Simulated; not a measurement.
TmGa$_{3}$

The calculation's input:

```
crystal:
  lattice:
    - [4.188, 0.0, 0.0]
    - [0.0, 4.188, 0.0]
    - [0.0, 0.0, 4.188]
  atoms:
    - { symbol: Tm, position: [0.0, 0.0, 0.0], spin: 2.0 }
    - { symbol: Ga, position: [0.5, 0.5, 0.0] }
    - { symbol: Ga, position: [0.5, 0.0, 0.5] }
    - { symbol: Ga, position: [0.0, 0.5, 0.5] }
hamiltonian:
  xc: blyp
  pseudopotentials: { kind: paw }
magnetization:
  spin_polarized: true
kpoints:
  mp_grid: { grid: [7, 7, 7] }
scf:
  occupations: { method: fermi_dirac, width: 0.05 }
output:
  forces: true
  stress: true
  write_density: true
  write_potential: true
  elf: true
  volumetric_format: npy
relax:
  f_tol: 0.01
  max_steps: 40
  cell: { stress_tol: 0.05 }
```

Run with:

```sh
dft run input.yaml --threads 2 --pin off --max-ram 5632MiB --backend cpu --events-out ev --progress --plain --runs-dir out
```

Below, planes, directions and counts refer to the conventional cell (a = 4.40 Å, b = 4.40 Å, c = 4.40 Å, α = 90.00°, β = 90.00°, γ = 90.00°).

The fields are those of the run's last geometry, not of the input's.

Space group Pm-3m; the SCF solution may not be the lowest one; no Hubbard U on the f states and no spin–orbit coupling; spin-polarised.

Level of theory: Kohn-Sham DFT of a periodic cell, BLYP, built-in PAW.

The density is the valence pseudo-density of a PAW calculation; it isn't the true density close to the nuclei.

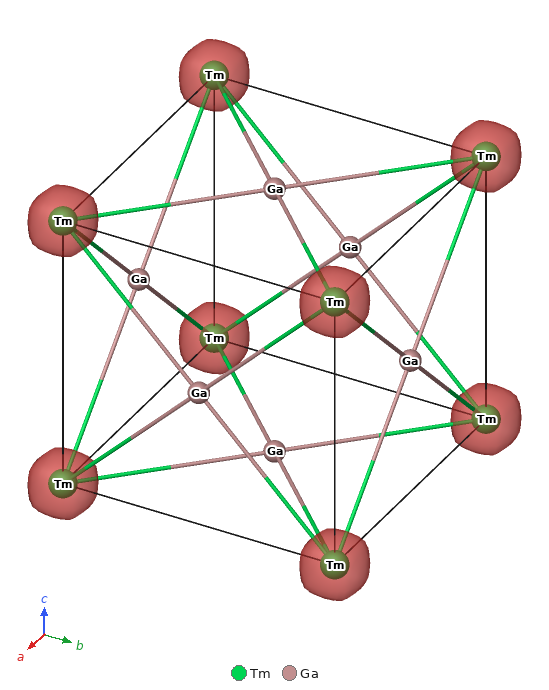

Figure 1. Isosurface of the magnetisation density (up minus down) at +0.6 e/Å³ (red), seen at an oblique angle. Sticks mark near contacts.

Q: Describe the spin distribution.

A: The spin density sits on Tm: +1.3 μB in one cell of 4 atoms: parallel moments, as they must be, since the calculation's own cell holds one magnetic site. The cell of the calculation (4 atoms) carries 1.3 μB of net spin moment.

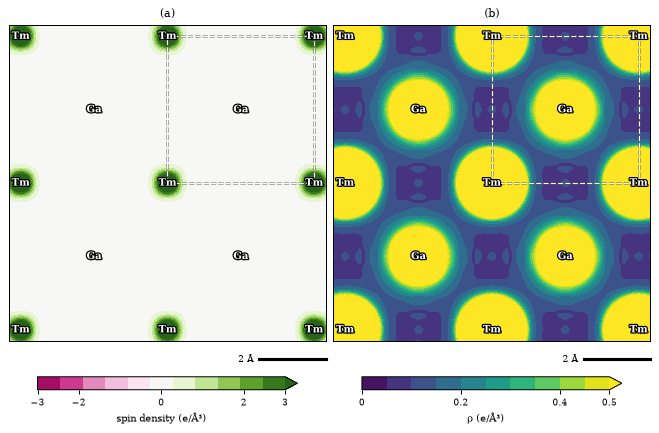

Figure 2. (a) spin density (up minus down); (b) valence charge density (pseudo) on the (001) plane of the conventional cell.

Q: Interpret the plot.

A: Atoms in the plane: Tm and Ga. Tm–Ga (3.11 Å): ρ at the midpoint is about 0.14 e/Å³. Between the atoms the lowest density in this plane is 0.07 e/Å³.

Timing: the BLYP cell relaxation behind this (4 atoms in its input) took 57 s of wall time on 2 threads of Intel Xeon Platinum 8259CL (Skylake/Cascade Lake), with a peak memory of 0.54 GiB. The host was shared, and the program was a development build.
